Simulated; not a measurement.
# GaN: what the fields show

Input file:

```
crystal:
  lattice:
    - [3.19, 0.0, 0.0]
    - [-1.595, 2.7626210381, 0.0]
    - [0.0, 0.0, 5.189]
  atoms:
    - { symbol: Ga, position: [0.66666667, 0.33333333, 0.0] }
    - { symbol: Ga, position: [0.33333333, 0.66666667, 0.5] }
    - { symbol: "N", position: [0.66666667, 0.33333333, 0.375] }
    - { symbol: "N", position: [0.33333333, 0.66666667, 0.875] }
scf:
  occupations: { method: fixed }
output:
  forces: false
  stress: false
  eigenvalues: true
  eigenstates: { kpoints: [[0, 0, 0]], e_range: [-2, 5] }
  write_density: true
  write_potential: true
  elf: true
  volumetric_format: npy
kpoints:
  mp_grid: { grid: [9, 9, 6] }
magnetization:
  noncollinear: true
  spin_orbit: true
```

Run with:

```sh
dft run input.yaml --threads 4 --pin off --max-ram 12288MiB --backend cpu --events-out ev --progress --plain --runs-dir out
```

Below, planes, directions and counts refer to the conventional cell (a = 3.19 Å, b = 3.19 Å, c = 5.19 Å, α = 90.00°, β = 90.00°, γ = 120.00°).

Space group P6₃mc.

Level of theory: DFT PBE, spin-orbit coupling, plane waves, PAW.

In a PAW calculation such maps are meaningful between the atoms, not at the nuclei.

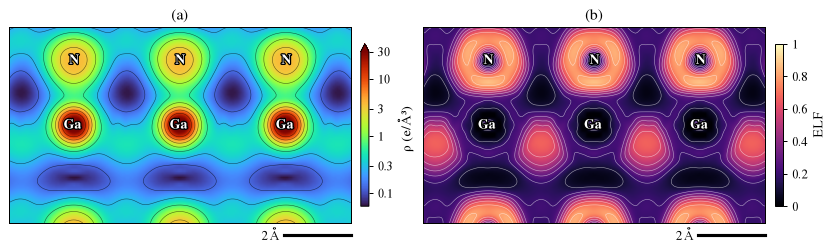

Figure 1. (a) valence charge density (pseudo); (b) ELF on the (010) plane of the conventional cell.

What do the fields say about this system?

- The plane passes through Ga and N nuclei.
- Atoms just off the plane (Ga, 0.9 Å away and N, 0.9 Å away) can leave unmarked features too.
- Ga–N (1.95 Å): the density is about 0.77 e/Å³ at the midpoint; the ELF peaks at about 0.85 in the valence shell of N, 0.6 Å from its nucleus, and is about 0.50 at the midpoint.
- Between the atoms the lowest density in this plane is 0.06 e/Å³.

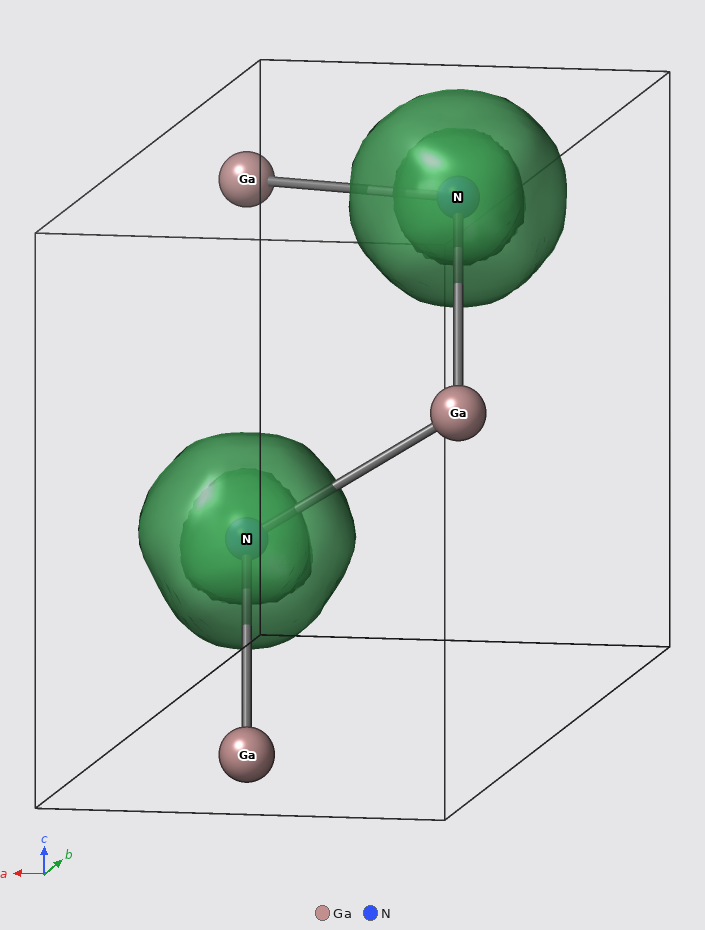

Figure 2. Isosurface of the ELF at 0.75 (green), seen at an oblique angle. Only the valence region is drawn (cores and ρ < 0.01 e/Å³ removed). Sticks mark near contacts.

Identify the bonds, lone pairs and shells in this picture.

At this value the surface marks out two regions wrapped around N (the valence shell of each), counted in one cell of 4 atoms. Regions shared between cells count once.

Metal or insulator at this level of theory?

It is gapped, with a Kohn–Sham gap of 1.9 eV on the k-point mesh, an upper bound to the gap of this method.

Timing: the PBE single point with spin-orbit coupling behind this (4 atoms in its input) took 4.2 s on 4 threads of Intel Xeon 6975P-C (Granite Rapids), with a peak memory of 0.62 GiB. The host was shared with other jobs. The program was a development build.
